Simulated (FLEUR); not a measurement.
# AgCl: 5 runs along one coordinate

System: AgCl (2 atoms in the cell).
Method: Kohn-Sham DFT of a periodic cell, LDA, all-electron, no spin polarisation (FLEUR MaX-R8.1 (later development tree)).

The 5 runs differ only in the geometry, by an even scaling of the cell at fixed fractional positions. The structure derives from an entry of the Crystallography Open Database.

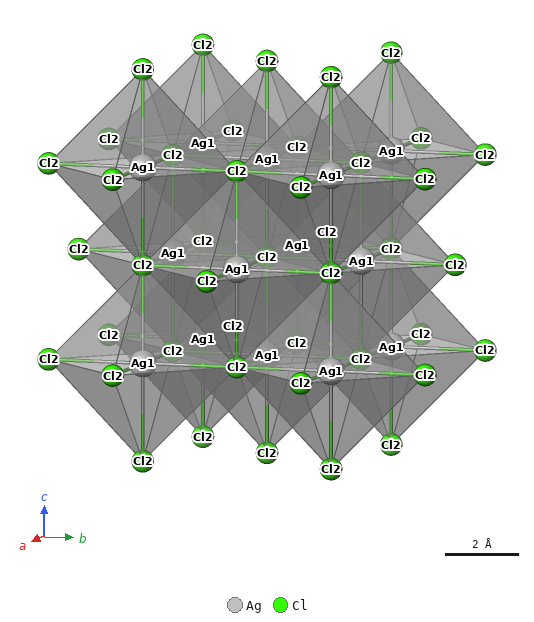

Figure 1. The structure of run 3 (polyhedral view of the cell 4 times as large as that of the calculation, set on its symmetry axes, seen slightly off an axis; polyhedra are completed across the faces of the cell; atoms are numbered from 1 in the order of the input).

**Input of run 3**
```
<?xml version="1.0" encoding="UTF-8" standalone="no"?>
<fleurInput fleurInputVersion="0.39">
   <comment>
      AgCl                                                                                                
   </comment>
   <calculationSetup>
      <cutoffs Kmax="4.92" Gmax="15.3" GmaxXC="15.3" numbands="0"/>
      <scfLoop itmax="60" minDistance="0.00001" maxIterBroyd="15" imix="Anderson" alpha="0.05" precondParam="0.0" spinf="2.0" sdNocoIR="T"/>
      <coreElectrons ctail="T" frcor="F" kcrel="0" coretail_lmax="0"/>
      <xcFunctional name="vwn" relativisticCorrections="F"/>
      <magnetism jspins="1"/>
      <soc l_soc="F" theta="0.0" phi="0.0" spav="F"/>
      <expertModes spex="0" secvar="F"/>
      <geometryOptimization l_f="F" forcealpha="1.0" forcemix="BFGS" epsdisp="0.00001" epsforce="0.00001"/>
      <ldaU l_linMix="F" mixParam="0.05" spinf="1.0"/>
   </calculationSetup>
   <cell>
      <bzIntegration valenceElectrons="26.0" mode="hist" fermiSmearingEnergy="0.00183747">
         <kPointListSelection listName="default-1"/>
         <!-- k-points included here -->
         <xi:include xmlns:xi="http://www.w3.org/2001/XInclude" href="kpts.xml"> </xi:include>
      </bzIntegration>
      <!-- symmetry operations included here -->
      <xi:include xmlns:xi="http://www.w3.org/2001/XInclude" href="sym.xml"> </xi:include>
      <bulkLattice scale="1.0000000000">
         <bravaisMatrix>
            <row-1>    0.0000000000000000     5.1684009507809998     5.1684009507809998</row-1>
            <row-2>    5.1684009507809998     0.0000000000000000     5.1684009507809998</row-2>
            <row-3>    5.1684009507809998     5.1684009507809998     0.0000000000000000</row-3>
         </bravaisMatrix>
      </bulkLattice>
   </cell>
   <atomSpecies>
      <species name="Silver (Ag)" element="Ag" atomicNumber="47">
         <mtSphere radius="2.65" gridPoints="879" logIncrement="0.015"/>
         <atomicCutoffs lmax="11" lnonsphr="8"/>
         <electronConfig flipSpins="F">
            <coreConfig>(1s1/2) (2s1/2) (2p1/2) (2p3/2) (3s1/2) (3p1/2) (3p3/2) (3d3/2) (3d5/2)</coreConfig>
            <valenceConfig>(4s1/2) (4p1/2) (4p3/2) (5s1/2) (4d3/2) (4d5/2)</valenceConfig>
            <stateOccupation state="(5s1/2)" spinUp="0.500000" spinDown="0.500000"/>
         </electronConfig>
         <energyParameters s="5" p="5" d="4" f="4"/>
         <lo type="SCLO" l="0" n="4" eDeriv="0"/>
         <lo type="SCLO" l="1" n="4" eDeriv="0"/>
         <lo type="SCLO" l="1" n="4" eDeriv="1"/>
         <lo type="SCLO" l="2" n="4" eDeriv="2"/>
         <lo type="SCLO" l="3" n="4" eDeriv="2"/>
      </species>
      <species name="Chlorine (Cl)" element="Cl" atomicNumber="17">
         <mtSphere radius="1.99" gridPoints="677" logIncrement="0.017"/>
         <atomicCutoffs lmax="8" lnonsphr="6"/>
         <electronConfig flipSpins="F">
            <coreConfig>(1s1/2) (2s1/2) (2p1/2) (2p3/2)</coreConfig>
            <valenceConfig>(3s1/2) (3p1/2) (3p3/2)</valenceConfig>
            <stateOccupation state="(3p1/2)" spinUp="0.833333" spinDown="0.833333"/>
            <stateOccupation state="(3p3/2)" spinUp="1.666667" spinDown="1.666667"/>
         </electronConfig>
         <energyParameters s="3" p="3" d="3" f="4"/>
         <lo type="SCLO" l="0" n="3" eDeriv="2"/>
         <lo type="SCLO" l="1" n="3" eDeriv="2"/>
         <lo type="SCLO" l="2" n="3" eDeriv="2"/>
         <lo type="SCLO" l="3" n="4" eDeriv="2"/>
      </species>
   </atomSpecies>
   <atomGroups>
      <atomGroup species="Silver (Ag)">
         <relPos label="                   1">.0000000000 .0000000000 .0000000000</relPos>
         <force calculate="T" relaxXYZ="TTT"/>
      </atomGroup>
      <atomGroup species="Chlorine (Cl)">
         <relPos label="                   2">1.000/2.000 1.000/2.000 1.000/2.000</relPos>
         <force calculate="T" relaxXYZ="TTT"/>
      </atomGroup>
   </atomGroups>
   <output dos="F" band="F" slice="F">
      <checks vchk="F" cdinf="F"/>
      <bandDOS minEnergy="-.5*Htr" maxEnergy="0.5*Htr" sigma="0.015" storeEVData="T"/>
      <vacuumDOS vacdos="F" integ="F" star="F" nstars="0" locx1="0.0" locy1="0.0" locx2="0.0" locy2="0.0" nstm="0" tworkf="0.0"/>
      <unfoldingBand unfoldBand="F" supercellX="1" supercellY="1" supercellZ="1"/>
      <plotting iplot="0" polar="F">
         <plot TwoD="T" vec1="  1.0  0.0  0.0" vec2="  0.0  1.0  0.0" vec3="  0.0  0.0  1.0" zero="  0.0  0.0  0.0" file="plot"/>
      </plotting>
      <chargeDensitySlicing numkpt="0" minEigenval="0.0" maxEigenval="0.0" nnne="0" pallst="F"/>
      <specialOutput eonly="F"/>
      <moessbauerParams electricFieldGradient="T" isomerShift="T" coreHyperfine="T" valenceHyperfine="T"/>
      <magneticCircularDichroism mcd="F" energyLo="-10.0" energyUp="0.0"/>
   </output>
  <!-- We include the file relax.xml here to enable relaxations (see documentation) -->
  <xi:include xmlns:xi="http://www.w3.org/2001/XInclude" href="relax.xml"> <xi:fallback/> </xi:include>
</fleurInput>
```

Command:
```bash
inpgen -f crystal.txt -profile fastHighL; fleur_MPI
```

Run 4 has the same physical settings and fractional positions; its lattice vectors (Å) are:
```
   0.000000    2.770991    2.770991
   2.770991    0.000000    2.770991
   2.770991    2.770991    0.000000
```

**Results, with one run withheld**

| run | volume per atom (Å³) | free energy per atom, from the lowest run given (meV) | gap on the mesh (eV) |
| --- | --- | --- | --- |
| 1 | 19.231 | 0.00 | 0.63 |
| 2 | 19.640 | 2.21 | 0.62 |
| 3 | 20.458 | 16.05 | 0.62 |
| 4 | 21.277 | ? | ? |
| 5 | 21.686 | 54.90 | 0.62 |

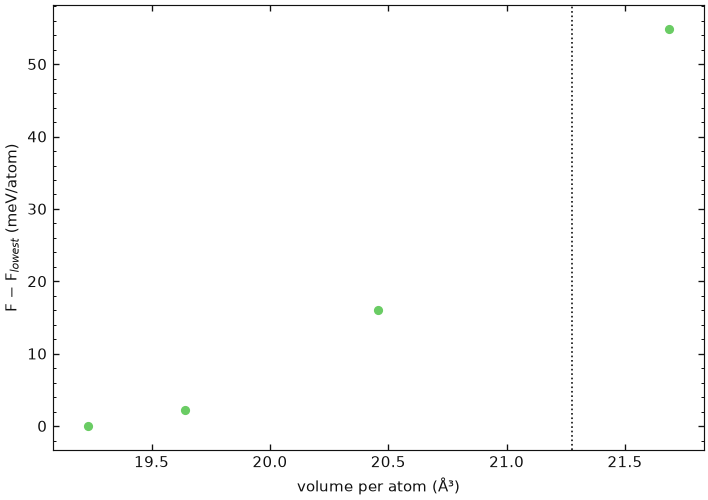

Figure 2. Free energy per atom of the runs given; the dotted line marks run 4.

Fit the runs given and predict run 4.

A quadratic polynomial in V^(−2/3) (the Birch–Murnaghan form), fitted to the 4 runs given, misses them by at most 0.08 meV per atom. With x = V^(−2/3) − 0.13474 Å⁻², it reads F = 10.85 − 4423.1 x + 4.4623e+05 x² (meV per atom). At run 4 it gives 39.84 meV per atom, and the run itself gives 39.95. The fit has no minimum inside this range.

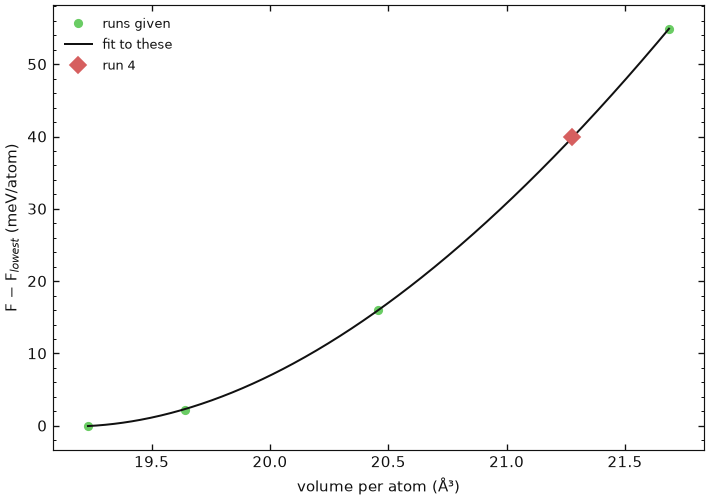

Figure 3. The fit and the withheld run.

**Output (run 4)**
```
Welcome to FLEUR        (www.flapw.de)
      MaX-Release 8.1          (www.max-centre.eu)

 ========== k-point set info ==========
 Selected k-point list: default-1
 k-point list type: mesh
 8 x 8 x 8
 Number of k points: 29

 ------------Calculation Setup---------------------------
 Number of MPI-tasks      :            1
 Number of PE/node        :            1
 Number of OMP-threads    :            1
 Most efficient MPI parallelization for:
           1          29
 Additional eigenvalue parallelization possible
 Number of basis functions:          674
 Approximate size of matrices (H+S) per k-point:         0.007 GB
 --------------------------------------------------------

 Iteration:     1   Distance:       4.90595596 me/bohr^3

 Iteration:     2   Distance:       4.30534055 me/bohr^3

 Iteration:     3   Distance:       2.46434118 me/bohr^3

 Iteration:     4   Distance:       1.09592762 me/bohr^3

 Iteration:     5   Distance:       0.78231633 me/bohr^3

 Iteration:     6   Distance:       0.21900161 me/bohr^3

 Iteration:     7   Distance:       0.14234052 me/bohr^3

 Iteration:     8   Distance:       0.02672479 me/bohr^3

 Iteration:     9   Distance:       0.00499178 me/bohr^3

 Iteration:    10   Distance:       0.00269939 me/bohr^3

 Iteration:    11   Distance:       0.00037939 me/bohr^3

 Iteration:    12   Distance:       0.00038393 me/bohr^3

 Iteration:    13   Distance:       0.00003010 me/bohr^3

 Iteration:    14   Distance:       0.00000128 me/bohr^3

 ********************************************************************
 Run finished successfully
 Stop message:
   all done
 ********************************************************************
```

Run times: 5 timed runs behind this (LDA equation of state; inputs of 2 atoms) took 47 to 57 s of wall time each (median 52 s), on one thread of Arm Neoverse V1. The hosts were shared with other jobs.
